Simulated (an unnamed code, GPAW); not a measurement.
# Optical response of Ni2TeSe (model structure), part 3 of 3

Aim: the dielectric function of Ni2TeSe (model structure), and the optical constants that follow from it. The cell was made here by substitution or stacking, whether or not such a phase is known. It was built so: 1 of the 2 Te atoms of the cell replaced by Se in the P6_3/mmc structure of NiTe. The cell is first relaxed with the unnamed code.

GPAW 26.7.0; DFT, revPBE, plane-wave PAW (GPAW data sets), scalar-relativistic, RPA, optical limit.

So far. Step 3 (Ground state): There are states at the Fermi level within the smearing, so the occupations stay smeared and the carriers get a Drude term.

### Step 5. Dielectric function, RPA

Transitions between filled and empty bands, summed over the zone, give the optical response, so mesh, band count and broadening shape it.

The induced potential is part of this response.

This step: DFT, revPBE, plane-wave PAW (GPAW data sets), scalar-relativistic, RPA, optical limit (GPAW 26.7.0).

df.py reads:

```python
from gpaw.response.df import DielectricFunction

df = DielectricFunction('full.gpw', frequencies={'type': 'nonlinear', 'domega0': 0.03, 'omega2': 8},
                        ecut=50,
                        eta=0.05,
                        nbands=56,
                        rate=0.1,
                        txt='df.txt')
for direction in ['x', 'z']:
    df.get_dielectric_function(xc='RPA', direction=direction, filename=f'df_{direction}.csv')
```

On the command line:

```console
> OMP_NUM_THREADS=1 python df.py
```

Numbers of over 12 decimals in the logs are rounded to 6 here.

What it wrote:

```text
Using integrator: PointIntegrator
NonLinearFrequencyDescriptor(from 0.000 to 94.979 eV, 536 points)
Nonperiodic BCs:  [False False False]
Using integrator: PointIntegrator
NonLinearFrequencyDescriptor(from 0.000 to 94.979 eV, 536 points)
Nonperiodic BCs:  [False False False]
Using integrator: PointIntegrator

Calculating chi0 body with:
    Ground state adapter containing:
    Number of spins: 2
    Number of kpoints: 864
    Number of irreducible kpoints: 242
    Number of completely occupied states: 18
    Number of partially occupied states: 24

    Linear response parametrization:
    q_c: [0.0, 0.0, 0.0]
    Number of frequency points: 536
    Planewave cutoff: 50.0
    Number of bands: 56
    Number of planewaves: 55
    Broadening (eta): 0.05

Integrating chi0 body.

Symmetries of q_c:
    Direct symmetries (Uq -> q): 2
    Indirect symmetries (TUq -> q): 2
In total 4 allowed symmetries.

242 groups of equivalent kpoints. 71.990741% reduction.

Integral kind: spectral function

Calculating chi0 optical extensions with:
    Ground state adapter containing:
    Number of spins: 2
    Number of kpoints: 864
    Number of irreducible kpoints: 242
    Number of completely occupied states: 18
    Number of partially occupied states: 24

    Linear response parametrization:
    Number of frequency points: 536
    Planewave cutoff: 50.0
    Number of bands: 56
    Number of planewaves: 55
    Broadening (eta): 0.05
Integrating chi0 head and wings.

Symmetries of q_c:
    Direct symmetries (Uq -> q): 2
    Indirect symmetries (TUq -> q): 2
In total 4 allowed symmetries.

242 groups of equivalent kpoints. 71.990741% reduction.

Integral kind: spectral function wings

Calculating drude chi0 with:
    Number of frequency points:536
    Plasma frequency decay rate: 0.1 eV

    Ground state adapter containing:
    Number of spins: 2
    Number of kpoints: 864
    Number of irreducible kpoints: 242
    Number of completely occupied states: 18
    Number of partially occupied states: 24

Symmetries of q_c:
    Direct symmetries (Uq -> q): 2
    Indirect symmetries (TUq -> q): 2
In total 4 allowed symmetries.

242 groups of equivalent kpoints. 71.990741% reduction.

Integral kind: intraband
Plasma frequency:
[[4.67+0.j   0.  -0.04j 0.  +0.02j]
 [0.  -0.04j 4.67+0.j   0.02-0.j  ]
 [0.  +0.02j 0.02-0.j   5.53+0.j  ]]
```

Some rows of df_x.csv (energy; Re and Im without local fields; Re and Im with them):

```text
0.000000, 2817.205364, 0.000000, 2816.023729, 0.000000
0.460735, -210.966695, 153.403335, -211.569354, 153.287127
0.943989, -40.084601, 50.453341, -40.339378, 49.957107
1.451455, -18.203276, 26.870425, -18.236974, 26.655366
1.984998, -9.474189, 14.611279, -9.534104, 14.600873
2.546682, -4.776548, 7.967944, -5.027513, 8.209692
3.138794, -2.967812, 7.815616, -3.693690, 7.879241
3.763875, -0.167819, 9.324487, -0.832538, 8.983081
4.424758, -1.621264, 9.536096, -1.896463, 9.041190
5.124608, -3.847378, 6.481578, -3.973285, 6.213297
5.866977, -0.777137, 3.948964, -1.081196, 3.704498
6.655862, 1.099388, 5.006336, 0.594633, 4.506595
7.495775, 0.374978, 7.660568, 0.231853, 6.332433
8.391833, -2.942552, 6.274843, -2.163935, 5.777690
9.349861, -2.176647, 3.396902, -2.046122, 2.981818
10.376517, -2.308480, 2.421232, -1.956727, 2.294238
11.479449, -1.841874, 1.834273, -1.615440, 1.816315
12.667487, -1.422125, 1.336469, -1.203314, 1.315056
13.950874, -0.945317, 1.067278, -0.715808, 1.119761
```

The Im ε has structure finer than the step of the table below, so its rows give means over 0.5 eV, whole bins alone (the curve runs from 0.305 to 15.0 eV). Peaks (eV: height): E ∥ x 0.94: 50.0; E ∥ z 3.68: 14.4.

Sum at mesh points, not converged in k. The Im ε by photon energy; means over each step:

```
photon energy (eV)  E ∥ x  E ∥ z
               1.0   37.6   37.3
               1.5   24.2   17.7
               2.0   14.3   8.07
               2.5   9.69   6.15
               3.0   8.51   7.56
               3.5   8.37   12.2
               4.0   9.04   9.38
               4.5   8.46   6.59
               5.0   7.01   4.94
               5.5   4.72   3.17
               6.0   3.73   4.95
               6.5   4.22   5.06
               7.0   5.40   6.26
               7.5   6.22   4.47
               8.0   6.44   3.24
               8.5   4.57   2.91
               9.0   3.18   3.71
               9.5   2.93   2.31
              10.0   2.82   3.02
              10.5   2.15   2.74
              11.0   2.17   2.72
              11.5   1.74   1.98
              12.0   1.47   1.61
              12.5   1.40   1.64
              13.0   1.15   1.47
              13.5   1.07   1.28
              14.0   1.10   1.19
              14.5   1.06   1.10
```

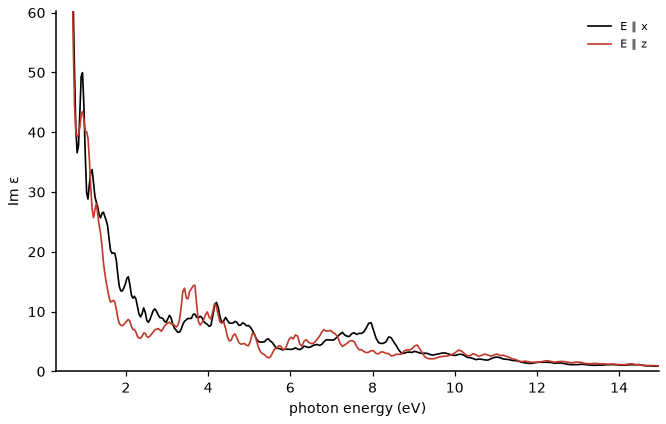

Im ε, plotted against photon energy. Below 1 eV the curve runs off the scale.

Values under 1 per cm are given as 1; sum at mesh points, not converged in k. Table of absorption coefficient by photon energy:

```
photon energy (eV)  E ∥ x (1/cm)  E ∥ z (1/cm)
              1.01         7.2e5         8.1e5
              1.99         7.4e5         7.7e5
              3.02         7.3e5         6.4e5
              3.98         8.5e5         1.0e6
              4.98         1.2e6         9.2e5
              6.02         9.0e5         1.0e6
              6.99         1.1e6         1.5e6
              8.03         2.0e6         1.4e6
              9.02         1.6e6         1.5e6
             10.03         1.6e6         1.4e6
             11.03         1.6e6         1.7e6
             12.02         1.5e6         1.4e6
             13.00         1.4e6         1.5e6
             14.04         1.4e6         1.4e6
```

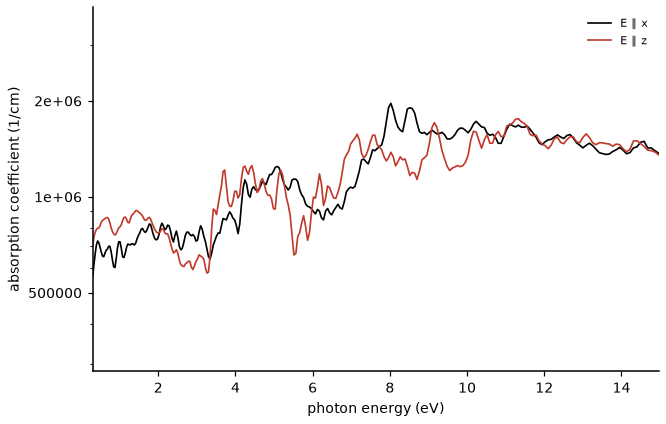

Absorption coefficient, plotted against photon energy.

The reflectivity at normal incidence has structure finer than the step of the table below, so its rows give means over 0.5 eV, whole bins alone (the curve runs from 0.305 to 15.0 eV). Peaks (eV: height): E ∥ x 0.46: 92.7, 5.12: 52.5, 8.09: 51.9, 8.64: 56.3, 10.31: 48.0, 11.63: 48.9; E ∥ z 3.72: 61.1, 4.47: 61.2, 5.22: 56.7, 7.21: 48.4, 7.61: 49.6, 9.22: 48.2, 11.56: 46.6.

Sum at mesh points, not converged in k. Table of reflectivity at normal incidence by photon energy; means over each step:

```
photon energy (eV)  E ∥ x (%)  E ∥ z (%)
               1.0       80.9       87.8
               1.5       73.4       85.3
               2.0       68.2       78.8
               2.5       58.0       58.9
               3.0       49.8       40.5
               3.5       40.3       47.1
               4.0       42.0       50.3
               4.5       45.9       55.7
               5.0       48.9       48.0
               5.5       44.4       36.0
               6.0       32.2       30.1
               6.5       26.2       30.7
               7.0       28.8       41.7
               7.5       34.7       43.9
               8.0       45.0       40.6
               8.5       49.5       33.7
               9.0       45.7       36.3
               9.5       42.1       35.8
              10.0       43.2       30.0
              10.5       45.8       34.2
              11.0       40.6       36.7
              11.5       46.7       44.1
              12.0       41.7       37.5
              12.5       42.4       35.8
              13.0       41.3       36.7
              13.5       37.1       35.5
              14.0       34.4       33.7
              14.5       35.7       34.7
```

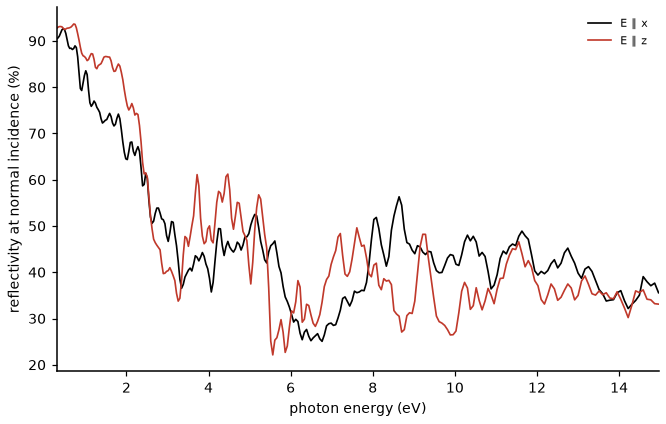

Reflectivity at normal incidence, plotted against photon energy.

The loss function −Im 1/ε at q → 0 has structure finer than the step of the table below, so its rows give means over 0.5 eV, whole bins alone (the curve runs from 0.305 to 15.0 eV). Peaks (eV: height): E ∥ x 6.23: 0.274; E ∥ z 5.51: 0.406, 8.52: 0.340, 9.55: 0.400.

Sum at mesh points, not converged in k. Loss function −Im 1/ε at q → 0 against energy loss; means over each step:

```
energy loss (eV)   E ∥ x    E ∥ z
             1.0  0.0141  0.00773
             1.5  0.0259   0.0134
             2.0  0.0423   0.0308
             2.5  0.0751   0.0928
             3.0   0.103    0.129
             3.5   0.120   0.0787
             4.0   0.111   0.0945
             4.5   0.111    0.102
             5.0   0.118    0.150
             5.5   0.171    0.262
             6.0   0.254    0.203
             6.5   0.234    0.198
             7.0   0.181    0.145
             7.5   0.161    0.178
             8.0   0.135    0.241
             8.5   0.151    0.304
             9.0   0.211    0.238
             9.5   0.247    0.346
            10.0   0.246    0.318
            10.5   0.275    0.317
            11.0   0.320    0.300
            11.5   0.309    0.311
            12.0   0.415    0.439
            12.5   0.421    0.455
            13.0   0.512    0.485
            13.5   0.630    0.563
            14.0   0.671    0.637
            14.5   0.666    0.663
```

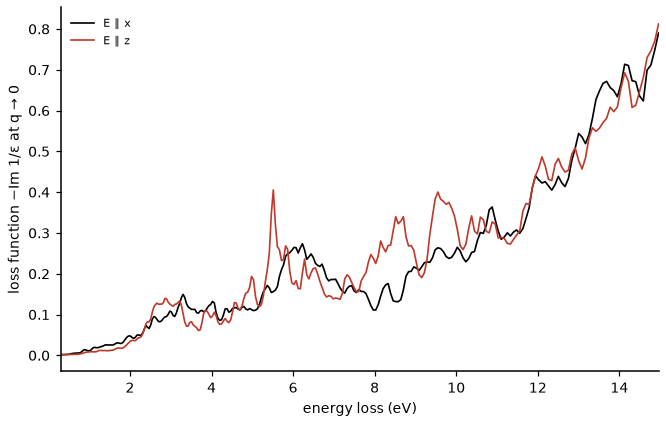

Loss function −Im 1/ε at q → 0, plotted against energy loss.

The Im ε, E ∥ x has structure finer than the step of the table below, so its rows give means over 0.5 eV, whole bins alone (the curve runs from 0.305 to 15.0 eV). Peaks (eV: height): without local fields 0.94: 50.5; with local fields 0.94: 50.0.

Sum at mesh points, not converged in k. Table of Im ε, E ∥ x by photon energy; means over each step:

```
photon energy (eV)  without local fields  with local fields
               1.0                  37.9               37.6
               1.5                  24.4               24.2
               2.0                  14.3               14.3
               2.5                  9.43               9.69
               3.0                  8.31               8.51
               3.5                  8.56               8.37
               4.0                  9.45               9.04
               4.5                  8.85               8.46
               5.0                  7.34               7.01
               5.5                  4.98               4.72
               6.0                  3.93               3.73
               6.5                  4.59               4.22
               7.0                  6.17               5.40
               7.5                  7.38               6.22
               8.0                  7.13               6.44
               8.5                  4.81               4.57
               9.0                  3.52               3.18
               9.5                  3.44               2.93
              10.0                  3.17               2.82
              10.5                  2.30               2.15
              11.0                  2.30               2.17
              11.5                  1.75               1.74
              12.0                  1.59               1.47
              12.5                  1.46               1.40
              13.0                  1.26               1.15
              13.5                  1.12               1.07
              14.0                  1.08               1.10
              14.5                 0.975               1.06
```

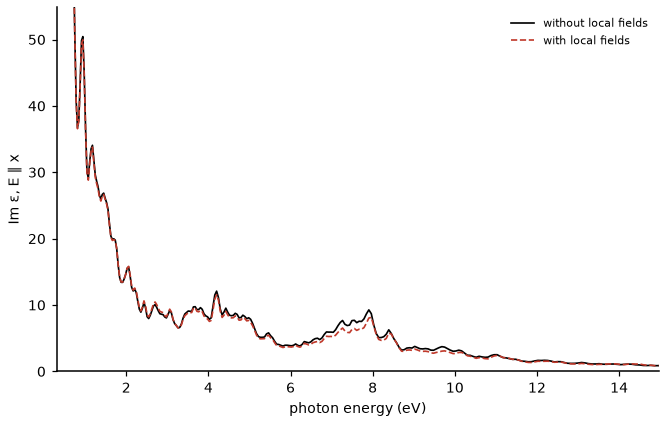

Im ε, E ∥ x against photon energy. Below 1 eV the curve runs off the scale.

From ε follow the optical constants at some laser and lamp lines:

```
wavelength (nm)   n x    k x  R (%) x  1/α x   n z    k z  R (%) z   1/α z
           1550  2.38  8.022     87.4  15 nm  2.04  9.710     92.1   13 nm
           1064  2.90  5.784     76.1  15 nm  1.96  7.252     87.2   12 nm
            800  2.44  5.010     73.6  13 nm  1.23  5.629     86.6   11 nm
            532  1.45  3.255     65.0  13 nm  0.93  2.989     70.6   14 nm
            450  1.78  2.776     53.9  13 nm  1.59  2.234     45.7   16 nm
            405  1.86  2.515     48.7  13 nm  1.94  2.119     40.9   15 nm
            193  1.46  1.382     26.6  11 nm  1.52  1.647     32.9  9.3 nm
```

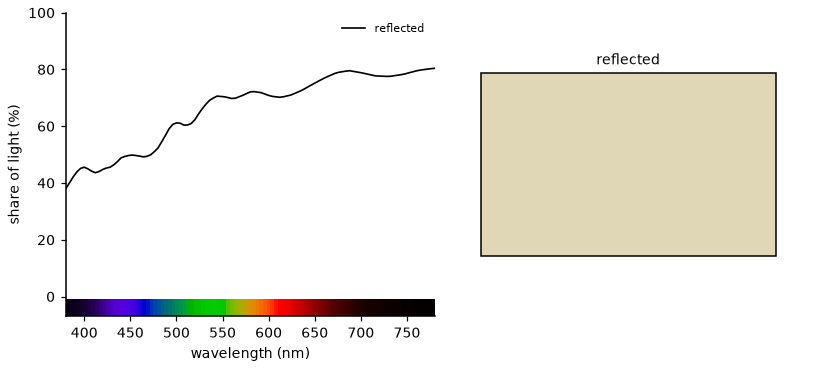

Light reflected across the visible range, with the colour that it makes of daylight (sRGB).

A polished face would reflect 68 % of daylight and look yellow (CIE x = 0.342, y = 0.365 under D65).

### Step 6. Outcome

At this level (revPBE, RPA) Ni2TeSe is a metal. The mesh is too coarse to trust the carriers' weight, the reflectivity or the colour to better than tens of per cent. The cell grew by 5.6 % in volume. A polished face would reflect 68 % of daylight and look yellow (CIE x = 0.342, y = 0.365 under D65). The carriers' damping of 0.1 eV is typed, not computed; it shapes the response at the lowest energies. Spin-orbit coupling is left out although heavy atoms are present. The magnetic state comes from one start and need not be the lowest. In this version of GPAW the matrix elements of the optical limit are incomplete, which can lower ε − 1 by up to a tenth where first-row anions or d states rule, and shift it by more in d metals. GPAW's carrier term has the form −ωp²/(ω + i·rate)², which damps like twice the rate and fails at low energy, so the curves leave the lowest energies out. The sum runs over mesh points 0.20 Å⁻¹ apart with no interpolation, so peaks are partly noise of the mesh, and the Drude plasma energy, a sum over the Fermi surface, isn't converged.

[Machine, clock and banner lines and Python warnings are left out of the logs.]

[Logs are printed without paths, hosts, clocks, repeated set-up lines and the standing remarks that a program may print on its own settings, such as how far it seeks lower states.]

[Hosts, paths, dates, database ids (printed as entryN), source tags and the programs' standing remarks are cut or masked in the printed files.]
